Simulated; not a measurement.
Geometry relaxation, with input and output: C3H9NbO (part 1 of 2)

System: C3H9NbO, SMILES [CH3][Nb]([CH3])([CH3])=[O].
Method: RKS PBE0-D4/def2-TZVP.

The geometry: PBE-D4/def2-SVP start. Figures and captions count atoms from 1; the log counts them from 0 in places.

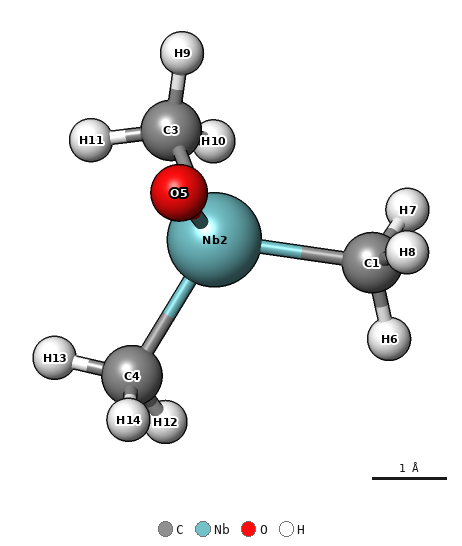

*The structure as given in the input (ball-and-stick view, seen at a tilt; atoms are numbered from 1 in the order of the input). Sticks mark near contacts.*

Bond lengths as drawn: C–H 1.11 to 1.12 Å, C–Nb 2.16 Å and Nb–O 1.71 Å.

**Input**
```yaml
crystal:
  periodic: [false, false, false]
  atoms:
    - {symbol: C, position_ang: [-1.748144, 1.159043, -0.019845]}
    - {symbol: Nb, position_ang: [0.194402, 0.275206, -0.337209]}
    - {symbol: C, position_ang: [1.452683, 0.373506, 1.416776]}
    - {symbol: C, position_ang: [0.092221, -1.733194, -1.128615]}
    - {symbol: O, position_ang: [0.993147, 1.201284, -1.530995]}
    - {symbol: H, position_ang: [-2.520764, 0.355803, -0.064929]}
    - {symbol: H, position_ang: [-1.768659, 1.584333, 1.011692]}
    - {symbol: H, position_ang: [-2.027634, 1.960288, -0.731923]}
    - {symbol: H, position_ang: [1.922720, 1.367918, 1.564657]}
    - {symbol: H, position_ang: [0.866029, 0.113347, 2.327350]}
    - {symbol: H, position_ang: [2.272123, -0.373966, 1.308699]}
    - {symbol: H, position_ang: [-0.658119, -2.333574, -0.565376]}
    - {symbol: H, position_ang: [1.085625, -2.223865, -1.013940]}
    - {symbol: H, position_ang: [-0.168530, -1.755430, -2.207543]}
basis:
  gaussian: {orbitals: def2-TZVP}
hamiltonian: {xc: pbe0, dispersion: d4}
relax: {f_tol: 0.005, max_steps: 150}
```

Run as:
```bash
dft run in.yaml --threads 4 --pin off --events-out ev --progress --plain --max-ram 11315MiB
```

**Output**
```
Functional definition: PBE0
  name "PBE0"
  cite "Adamo & Barone, J. Chem. Phys. 110, 6158 (1999) doi:10.1063/1.478522"
  cite "Perdew, Burke & Ernzerhof, Phys. Rev. Lett. 77, 3865 (1996) doi:10.1103/PhysRevLett.77.3865"
  parent pbe
  parameter a = 0.25
  parameter kappa = 0.804
  parameter beta = 0.06672455060314922
  exchange = (1 - a)*pbe_x(kappa = kappa, mu = beta*pi^2/3) + a*exact_x
  correlation = pbe_c(beta = beta)
1458 factors; their error is unknown
mean field evaluation 1: about -6830.1428 eV, gradient 1.1e2 eV
mean field evaluation 2: about -6675.2380 eV, gradient 2.9e2 eV
mean field evaluation 4: about -6850.9307 eV, gradient 3.0e1 eV
mean field evaluation 8: about -6852.4687 eV, gradient 1.1e-1 eV
mean field evaluation 16: about -6852.4868 eV, gradient 3.2e-3 eV
mean field -6852.48680115 eV, -251.8242451601 hartree, gradient 6.6e-5 eV, S^2 0.000000; 0 other end points of the search recorded, 0 dependent functions left out
the calculation of the forces begins
reference -6852.48684795 eV, -251.8242468798 hartree; 24, 24 occupied and 194, 194 virtual orbitals, 1458 factors
relax step   1: F+E_penalty+E_count = -6852.72064265 eV  Δ(F+E_penalty+E_count) = +0.000e0 eV  max|allowed force component| = 7.758e-1 eV/Å  Δτ_max = 0.0000 Å  (32 SCF iters, accepted)
these checks for a lower state are left out or cut short: starts, cluster_reference, orbital_swaps, neighbouring_geometries, increment
1458 factors; their error is unknown
mean field -6852.53608465 eV, -251.8260562952 hartree, gradient 1.9e-5 eV, S^2 0.000000; 0 other end points of the search recorded, 0 dependent functions left out
[... from here on the field's lines of each further geometry are left out, up to the last ...]
relax step   2: F+E_penalty+E_count = -6852.77108748 eV  Δ(F+E_penalty+E_count) = -5.044e-2 eV  max|allowed force component| = 2.416e-1 eV/Å  Δτ_max = 0.0374 Å  (35 SCF iters, accepted)
relax step   3: F+E_penalty+E_count = -6852.77550028 eV  Δ(F+E_penalty+E_count) = -4.413e-3 eV  max|allowed force component| = 1.106e-1 eV/Å  Δτ_max = 0.0254 Å  (35 SCF iters, accepted)
relax step   4: F+E_penalty+E_count = -6852.77649308 eV  Δ(F+E_penalty+E_count) = -9.928e-4 eV  max|allowed force component| = 1.558e-2 eV/Å  Δτ_max = 0.0214 Å  (35 SCF iters, accepted)
relax step   5: F+E_penalty+E_count = -6852.77670831 eV  Δ(F+E_penalty+E_count) = -2.152e-4 eV  max|allowed force component| = 3.059e-3 eV/Å  Δτ_max = 0.0226 Å  (34 SCF iters, accepted)
relax step   6: F+E_penalty+E_count = -6852.77683279 eV  Δ(F+E_penalty+E_count) = -1.245e-4 eV  max|allowed force component| = 7.063e-2 eV/Å  Δτ_max = 0.0670 Å  (33 SCF iters, accepted)
relax step   7: F+E_penalty+E_count = -6852.77707764 eV  Δ(F+E_penalty+E_count) = -2.448e-4 eV  max|allowed force component| = 2.901e-2 eV/Å  Δτ_max = 0.0033 Å  (35 SCF iters, accepted)
relax step   8: F+E_penalty+E_count = -6852.77723737 eV  Δ(F+E_penalty+E_count) = -1.597e-4 eV  max|allowed force component| = 1.937e-3 eV/Å  Δτ_max = 0.0177 Å  (35 SCF iters, accepted)
relax step   9: F+E_penalty+E_count = -6852.77749858 eV  Δ(F+E_penalty+E_count) = -2.612e-4 eV  max|allowed force component| = 2.246e-2 eV/Å  Δτ_max = 0.0559 Å  (34 SCF iters, accepted)
relax step  10: F+E_penalty+E_count = -6852.77553941 eV  Δ(F+E_penalty+E_count) = +1.959e-3 eV  max|allowed force component| = 2.192e-1 eV/Å  Δτ_max = 0.1159 Å  (32 SCF iters, rejected (line search))
relax step  11: F+E_penalty+E_count = -6852.77711543 eV  Δ(F+E_penalty+E_count) = +3.832e-4 eV  max|allowed force component| = 1.234e-1 eV/Å  Δτ_max = 0.0160 Å  (35 SCF iters, rejected (line search))
relax step  12: F+E_penalty+E_count = -6852.77756672 eV  Δ(F+E_penalty+E_count) = -6.813e-5 eV  max|allowed force component| = 5.413e-3 eV/Å  Δτ_max = 0.0077 Å  (36 SCF iters, accepted)
relax step  13: F+E_penalty+E_count = -6852.77767144 eV  Δ(F+E_penalty+E_count) = -1.047e-4 eV  max|allowed force component| = 8.948e-3 eV/Å  Δτ_max = 0.0232 Å  (35 SCF iters, accepted)
relax step  14: F+E_penalty+E_count = -6852.77409937 eV  Δ(F+E_penalty+E_count) = +3.572e-3 eV  max|allowed force component| = 2.785e-1 eV/Å  Δτ_max = 0.1463 Å  (32 SCF iters, rejected (line search))
relax step  15: F+E_penalty+E_count = -6852.77771324 eV  Δ(F+E_penalty+E_count) = -4.180e-5 eV  max|allowed force component| = 1.621e-2 eV/Å  Δτ_max = 0.0135 Å  (35 SCF iters, accepted)
relax step  16: F+E_penalty+E_count = -6852.77781860 eV  Δ(F+E_penalty+E_count) = -1.054e-4 eV  max|allowed force component| = 2.080e-2 eV/Å  Δτ_max = 0.0310 Å  (34 SCF iters, accepted)
relax step  17: F+E_penalty+E_count = -6852.77765509 eV  Δ(F+E_penalty+E_count) = +1.635e-4 eV  max|allowed force component| = 8.648e-2 eV/Å  Δτ_max = 0.0664 Å  (32 SCF iters, rejected (line search))
relax step  18: F+E_penalty+E_count = -6852.77792705 eV  Δ(F+E_penalty+E_count) = -1.085e-4 eV  max|allowed force component| = 1.377e-2 eV/Å  Δτ_max = 0.0260 Å  (35 SCF iters, accepted)
relax step  19: F+E_penalty+E_count = -6852.77794508 eV  Δ(F+E_penalty+E_count) = -1.803e-5 eV  max|allowed force component| = 4.830e-2 eV/Å  Δτ_max = 0.0467 Å  (34 SCF iters, accepted)
relax step  20: F+E_penalty+E_count = -6852.77803462 eV  Δ(F+E_penalty+E_count) = -8.954e-5 eV  max|allowed force component| = 2.523e-2 eV/Å  Δτ_max = 0.0051 Å  (35 SCF iters, accepted)
relax step  21: F+E_penalty+E_count = -6852.77808993 eV  Δ(F+E_penalty+E_count) = -5.531e-5 eV  max|allowed force component| = 8.823e-4 eV/Å  Δτ_max = 0.0089 Å  (35 SCF iters, accepted)
relax step  22: F+E_penalty+E_count = -6852.77815014 eV  Δ(F+E_penalty+E_count) = -6.021e-5 eV  max|allowed force component| = 6.861e-3 eV/Å  Δτ_max = 0.0252 Å  (34 SCF iters, accepted)
relax step  23: F+E_penalty+E_count = -6852.76246028 eV  Δ(F+E_penalty+E_count) = +1.569e-2 eV  max|allowed force component| = 5.421e-1 eV/Å  Δτ_max = 0.1952 Å  (34 SCF iters, rejected (line search))
relax step  24: F+E_penalty+E_count = -6852.77817000 eV  Δ(F+E_penalty+E_count) = -1.987e-5 eV  max|allowed force component| = 6.328e-3 eV/Å  Δτ_max = 0.0083 Å  (36 SCF iters, accepted)
relax step  25: F+E_penalty+E_count = -6852.77821014 eV  Δ(F+E_penalty+E_count) = -4.013e-5 eV  max|allowed force component| = 5.394e-3 eV/Å  Δτ_max = 0.0149 Å  (35 SCF iters, accepted)
relax step  26: F+E_penalty+E_count = -6852.77483293 eV  Δ(F+E_penalty+E_count) = +3.377e-3 eV  max|allowed force component| = 2.669e-1 eV/Å  Δτ_max = 0.1463 Å  (33 SCF iters, rejected (line search))
relax step  27: F+E_penalty+E_count = -6852.77819357 eV  Δ(F+E_penalty+E_count) = +1.657e-5 eV  max|allowed force component| = 2.235e-2 eV/Å  Δτ_max = 0.0083 Å  (36 SCF iters, rejected (line search))
the calculation of the forces begins
reference -6852.54368287 eV, -251.8263355245 hartree; 24, 24 occupied and 194, 194 virtual orbitals, 1458 factors
relax step  28: F+E_penalty+E_count = -6852.77822948 eV  Δ(F+E_penalty+E_count) = -1.934e-5 eV  max|allowed force component| = 2.058e-3 eV/Å  Δτ_max = 0.0041 Å  (35 SCF iters, accepted)
1458 factors; their error is unknown
mean field evaluation 224: about -6852.5436 eV, gradient 1.6e-3 eV
```

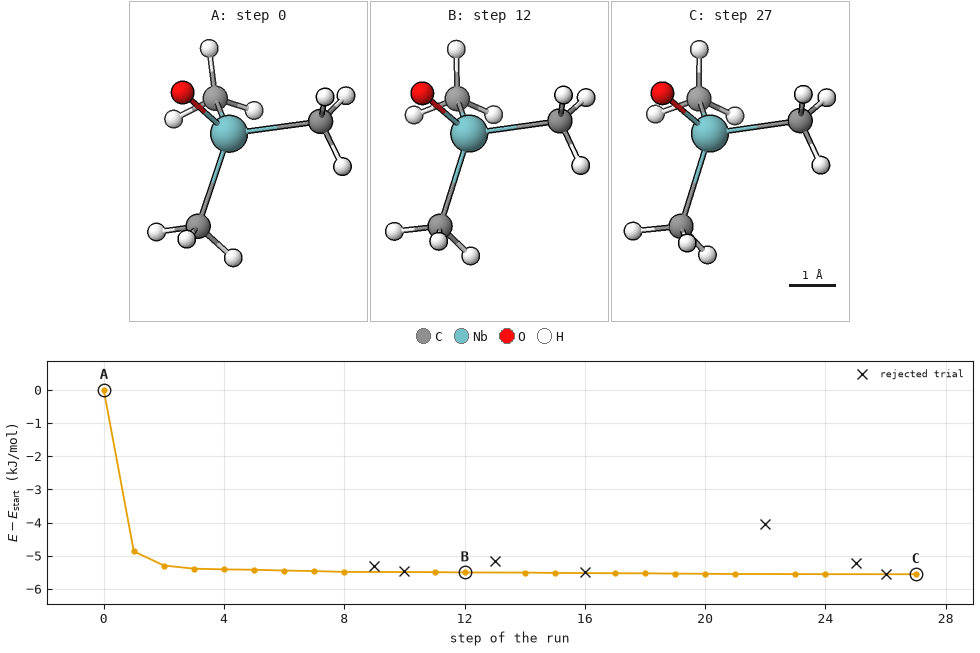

*Frames of the relaxation (ball-and-stick view, seen at a tilt) above the curves, on which the letters mark them (the first geometry is step 0 here and step 1 in the log).*

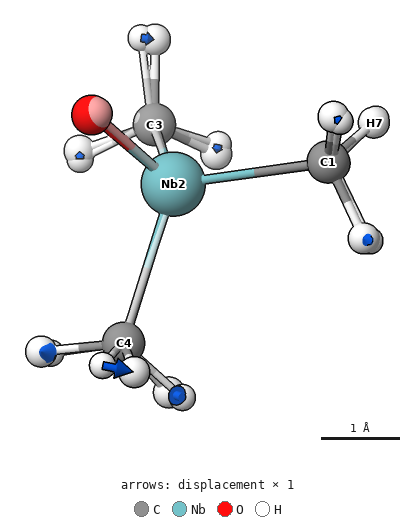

*Start (faint) and end (solid) with the displacements as blue arrows, at true length (ball-and-stick view, seen at a tilt). The two geometries are laid on each other by the best rigid fit.*

The energy falls by 5.56 kJ/mol in 27 geometry steps. Largest force component: 0.78 eV/Å at the start, 0.0021 eV/Å at the end. The line search rejected the trial steps at points 9, 10, 13, 16, 22, 25, 26 (counted from 0) and went back. The largest move after the best rigid fit is that of H14, 0.42 Å. Largest moves by element: H 0.42 Å, O 0.07 Å, C 0.07 Å, Nb 0.03 Å. Among the contacts that change: Nb2–O5 1.709 → 1.689 Å, C1–H8 1.108 → 1.090 Å, C3–H10 1.114 → 1.097 Å, C1–H6 1.115 → 1.099 Å. Among the angles that change: Nb2–C4–H14 112.7° → 110.4°, Nb2–C4–H13 109.2° → 111.4°. (Atoms are counted from 1 in the order of the input.)

```
mean field -6852.54363645 eV, -251.8263338187 hartree, gradient 4.0e-5 eV, S^2 0.000000; 1 other end points of the search recorded, 0 dependent functions left out
the calculation of the forces begins
reference -6852.54368287 eV, -251.8263355245 hartree; 24, 24 occupied and 194, 194 virtual orbitals, 1458 factors
Total energy: -6852.77827589 eV, -251.8349566591 hartree
Atom 0 at    -1.710100     1.173855    -0.071937 Å, force    -0.001180     0.000285    -0.000525 eV/Å
Atom 1 at     0.222682     0.270495    -0.336850 Å, force     0.000212    -0.000058     0.000728 eV/Å
Atom 2 at     1.422661     0.362551     1.448192 Å, force    -0.001582    -0.000036    -0.002058 eV/Å
Atom 3 at     0.085087    -1.738216    -1.099428 Å, force    -0.000201     0.001031    -0.000241 eV/Å
Atom 4 at     1.051183     1.159767    -1.509029 Å, force     0.000536    -0.000019     0.000177 eV/Å
Atom 5 at    -2.479998     0.398165    -0.186605 Å, force     0.000407    -0.000271     0.000403 eV/Å
Atom 6 at    -1.772653     1.548230     0.959773 Å, force     0.000010     0.000377     0.000028 eV/Å
Atom 7 at    -1.934589     1.994923    -0.753575 Å, force     0.000490    -0.000333    -0.000015 eV/Å
Atom 8 at     1.769875     1.376678     1.664608 Å, force     0.000657     0.000064     0.000739 eV/Å
Atom 9 at     0.855962    -0.008883     2.310938 Å, force    -0.000067     0.000292     0.000284 eV/Å
Atom 10 at     2.308664    -0.271735     1.321581 Å, force     0.000279    -0.000401     0.000348 eV/Å
Atom 11 at    -0.368043    -2.400356    -0.351242 Å, force     0.000465    -0.000900     0.000929 eV/Å
Atom 12 at     1.070946    -2.132611    -1.364674 Å, force     0.000994    -0.000209    -0.000740 eV/Å
Atom 13 at    -0.534576    -1.762161    -2.002952 Å, force    -0.001020     0.000179    -0.000057 eV/Å
Dipole moment:    -0.293195    -0.308873     0.409388 e Å
```

**Trajectory as extended XYZ (Å, eV, eV/Å), 28 frames, from step=1 to step=28**
```
14
Properties=species:S:1:pos:R:3:forces:R:3 step=1 energy=-6852.72064
C    -1.7481    1.1590   -0.0198   -0.3585   0.1437   0.0840
Nb    0.1944    0.2752   -0.3372    0.5452   0.5774  -0.7573
C     1.4527    0.3735    1.4168    0.2137  -0.0031   0.3131
C     0.0922   -1.7332   -1.1286   -0.0168  -0.3602  -0.1254
O     0.9931    1.2013   -1.5310   -0.5367  -0.5966   0.7758
H    -2.5208    0.3558   -0.0649    0.3459   0.3769   0.0310
H    -1.7687    1.5843    1.0117   -0.0047  -0.2001  -0.4683
H    -2.0276    1.9603   -0.7319    0.1513  -0.4069   0.3521
H     1.9227    1.3679    1.5647   -0.2460  -0.4932  -0.0774
H     0.8660    0.1133    2.3274    0.2918   0.1158  -0.4132
H     2.2721   -0.3740    1.3087   -0.3870   0.3463   0.0657
H    -0.6581   -2.3336   -0.5654    0.3577   0.2609  -0.2691
H     1.0856   -2.2239   -1.0139   -0.4744   0.2217  -0.0475
H    -0.1685   -1.7554   -2.2075    0.1185   0.0175   0.5364
14
Properties=species:S:1:pos:R:3:forces:R:3 step=2 energy=-6852.77109
C    -1.7274    1.1456   -0.0197   -0.2389   0.1052   0.0465
Nb    0.2072    0.2820   -0.3483   -0.0292   0.0573  -0.0526
C     1.4371    0.3670    1.4081    0.1784   0.0164   0.1997
C     0.0887   -1.7193   -1.1149    0.0057  -0.2416  -0.1098
O     0.9816    1.2065   -1.5329    0.0009  -0.0478   0.0490
H    -2.4951    0.3542   -0.0659    0.1209   0.1027   0.0041
H    -1.7533    1.5671    1.0006    0.0137  -0.0624  -0.1412
H    -1.9987    1.9377   -0.7257    0.0318  -0.1039   0.0960
H     1.8903    1.3550    1.5577   -0.0494  -0.1308  -0.0080
H     0.8590    0.1023    2.3083    0.0641   0.0359  -0.1483
H     2.2562   -0.3638    1.3062   -0.1068   0.1046   0.0158
H    -0.6454   -2.3170   -0.5507    0.1053   0.1084  -0.0681
H     1.0715   -2.2076   -1.0159   -0.1335   0.0636  -0.0205
H    -0.1845   -1.7390   -2.1781    0.0370  -0.0077   0.1374
14
Properties=species:S:1:pos:R:3:forces:R:3 step=3 energy=-6852.77550
C    -1.7350    1.1506   -0.0204   -0.0291   0.0302  -0.0044
Nb    0.2022    0.2814   -0.3462    0.1106  -0.0107  -0.0227
C     1.4441    0.3724    1.4080    0.0084  -0.0102   0.0328
C     0.0902   -1.7219   -1.1225   -0.0017  -0.0352  -0.0037
O     1.0000    1.1919   -1.5233   -0.0414   0.0212  -0.0108
H    -2.4928    0.3571   -0.0669   -0.0087  -0.0167  -0.0061
H    -1.7578    1.5644    0.9974    0.0061   0.0057   0.0134
H    -2.0123    1.9406   -0.7189    0.0008   0.0089  -0.0106
H     1.8946    1.3545    1.5697   -0.0145   0.0103  -0.0160
H     0.8562    0.1029    2.2937   -0.0095  -0.0061   0.0296
H     2.2601   -0.3549    1.3113   -0.0035  -0.0084  -0.0149
H    -0.6374   -2.3063   -0.5466   -0.0181  -0.0189   0.0099
H     1.0675   -2.2110   -1.0287    0.0084   0.0122   0.0060
H    -0.1925   -1.7510   -2.1780   -0.0077   0.0176  -0.0024
14
Properties=species:S:1:pos:R:3:forces:R:3 step=4 energy=-6852.77649
C    -1.7328    1.1533   -0.0238    0.0138  -0.0089  -0.0015
Nb    0.2064    0.2805   -0.3464   -0.0077  -0.0044   0.0037
C     1.4423    0.3695    1.4137   -0.0097   0.0042  -0.0107
C     0.0887   -1.7261   -1.1189   -0.0025   0.0156   0.0026
O     0.9951    1.1951   -1.5265   -0.0007   0.0035  -0.0049
H    -2.4903    0.3590   -0.0757   -0.0002   0.0076   0.0013
H    -1.7553    1.5643    0.9956   -0.0058  -0.0005  -0.0032
H    -2.0035    1.9451   -0.7230   -0.0024   0.0021  -0.0003
H     1.8804    1.3577    1.5737    0.0001  -0.0024   0.0056
H     0.8579    0.0903    2.2993    0.0081  -0.0002   0.0030
H     2.2649   -0.3488    1.3070    0.0048  -0.0012   0.0075
H    -0.6268   -2.3162   -0.5326    0.0052  -0.0047  -0.0047
H     1.0721   -2.2055   -1.0436   -0.0004  -0.0068  -0.0018
H    -0.2120   -1.7474   -2.1700   -0.0025  -0.0038   0.0034
14
Properties=species:S:1:pos:R:3:forces:R:3 step=5 energy=-6852.77671
C    -1.7307    1.1546   -0.0270   -0.0001   0.0029  -0.0011
Nb    0.2072    0.2791   -0.3453   -0.0004  -0.0024   0.0025
C     1.4417    0.3696    1.4159    0.0031  -0.0009   0.0024
C     0.0875   -1.7272   -1.1176    0.0023  -0.0025  -0.0019
O     0.9967    1.1920   -1.5263    0.0012   0.0006  -0.0013
H    -2.4908    0.3633   -0.0832   -0.0009  -0.0007  -0.0019
H    -1.7575    1.5637    0.9930   -0.0003   0.0010   0.0003
H    -1.9971    1.9487   -0.7255    0.0003  -0.0008   0.0010
H     1.8703    1.3610    1.5831   -0.0023   0.0007  -0.0008
H     0.8606    0.0802    2.3005    0.0004  -0.0004   0.0003
H     2.2724   -0.3393    1.3084   -0.0005   0.0006  -0.0007
H    -0.6136   -2.3235   -0.5206    0.0001  -0.0007   0.0006
H     1.0737   -2.2039   -1.0639    0.0003   0.0017  -0.0007
H    -0.2334   -1.7477   -2.1628   -0.0030   0.0009   0.0014
14
Properties=species:S:1:pos:R:3:forces:R:3 step=6 energy=-6852.77683
C    -1.7258    1.1595   -0.0361   -0.0151   0.0127  -0.0006
Nb    0.2097    0.2755   -0.3423   -0.0012  -0.0025   0.0050
C     1.4393    0.3687    1.4228    0.0264  -0.0071   0.0271
C     0.0843   -1.7310   -1.1130    0.0175  -0.0689  -0.0309
O     1.0047    1.1826   -1.5241    0.0059  -0.0036   0.0026
H    -2.4913    0.3744   -0.1069    0.0042  -0.0033  -0.0046
H    -1.7629    1.5613    0.9865    0.0054   0.0004  -0.0018
H    -1.9789    1.9606   -0.7320    0.0017  -0.0072   0.0069
H     1.8399    1.3698    1.6063   -0.0100  -0.0175  -0.0085
H     0.8667    0.0506    2.3038    0.0040   0.0062  -0.0210
H     2.2915   -0.3144    1.3082   -0.0228   0.0187  -0.0050
H    -0.5740   -2.3445   -0.4823    0.0331   0.0356  -0.0332
H     1.0806   -2.1944   -1.1214   -0.0706   0.0370  -0.0022
H    -0.2967   -1.7481   -2.1407    0.0216  -0.0007   0.0662
14
Properties=species:S:1:pos:R:3:forces:R:3 step=7 energy=-6852.77708
C    -1.7263    1.1599   -0.0359   -0.0007   0.0031  -0.0007
Nb    0.2096    0.2758   -0.3424   -0.0085   0.0018   0.0027
C     1.4393    0.3683    1.4225    0.0092  -0.0050   0.0102
C     0.0847   -1.7308   -1.1131    0.0107  -0.0285  -0.0093
O     1.0053    1.1829   -1.5236    0.0062  -0.0024   0.0005
H    -2.4904    0.3735   -0.1070   -0.0003  -0.0028  -0.0023
H    -1.7625    1.5607    0.9870    0.0017   0.0006   0.0012
H    -1.9807    1.9610   -0.7310    0.0007  -0.0022   0.0019
H     1.8414    1.3686    1.6041   -0.0034  -0.0056  -0.0029
H     0.8656    0.0520    2.3031    0.0014   0.0027  -0.0091
H     2.2892   -0.3165    1.3071   -0.0079   0.0080  -0.0023
H    -0.5738   -2.3427   -0.4829    0.0129   0.0146  -0.0133
H     1.0801   -2.1928   -1.1190   -0.0290   0.0158  -0.0026
H    -0.2944   -1.7492   -2.1400    0.0069   0.0000   0.0259
14
Properties=species:S:1:pos:R:3:forces:R:3 step=8 energy=-6852.77724
C    -1.7256    1.1613   -0.0382   -0.0004  -0.0002  -0.0003
Nb    0.2100    0.2756   -0.3418   -0.0003  -0.0004   0.0004
C     1.4383    0.3676    1.4237   -0.0005  -0.0004   0.0008
C     0.0845   -1.7314   -1.1114   -0.0002   0.0001   0.0016
O     1.0104    1.1798   -1.5221    0.0010   0.0003  -0.0012
H    -2.4894    0.3750   -0.1147    0.0004   0.0003  -0.0009
H    -1.7643    1.5581    0.9861    0.0002  -0.0001  -0.0001
H    -1.9779    1.9648   -0.7310   -0.0005   0.0007   0.0000
H     1.8355    1.3693    1.6074   -0.0003  -0.0003   0.0004
H     0.8656    0.0467    2.3028    0.0001  -0.0004   0.0002
H     2.2911   -0.3126    1.3056    0.0005   0.0008  -0.0002
H    -0.5620   -2.3459   -0.4727    0.0011  -0.0003   0.0000
H     1.0808   -2.1880   -1.1332    0.0004  -0.0001  -0.0019
H    -0.3100   -1.7497   -2.1317   -0.0015  -0.0001   0.0011
```

Time and hardware: the PBE0-D4/def2-TZVP relaxation behind this (14 atoms in its input) took 2 min of wall time on 4 threads of Arm Neoverse V1. The host was shared with other jobs. The program was a development build.
